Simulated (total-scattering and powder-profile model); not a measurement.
# V₂CdO₄: one structure, two pair distribution functions

V₂CdO₄ (space group Fd3̄m, No. 227); a = 8.695 Å. Both functions were computed from this structure, cut at Q = 30 Å⁻¹.

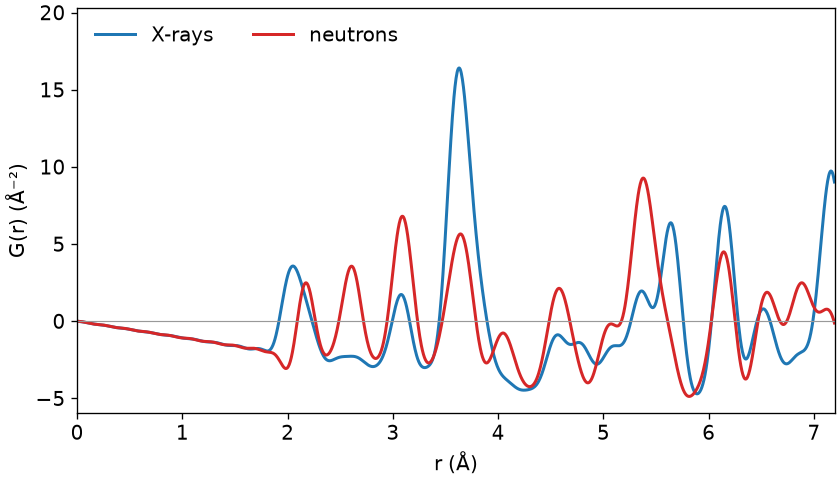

Every pair of atoms contributes at the same distance to both curves, but not with the same weight, since it counts by the product of what both atoms scatter. Cd–Cd pairs, nearest at 3.77 Å, have a weight of 7.11 with X-rays and 1.56 with neutrons (1 would be a pair of average scatterers). X-rays weigh atoms by their electrons (Cd 48, V 23 and O 8), neutrons by nuclear scattering lengths (Cd 4.9 fm, V −0.4 fm and O 5.8 fm).
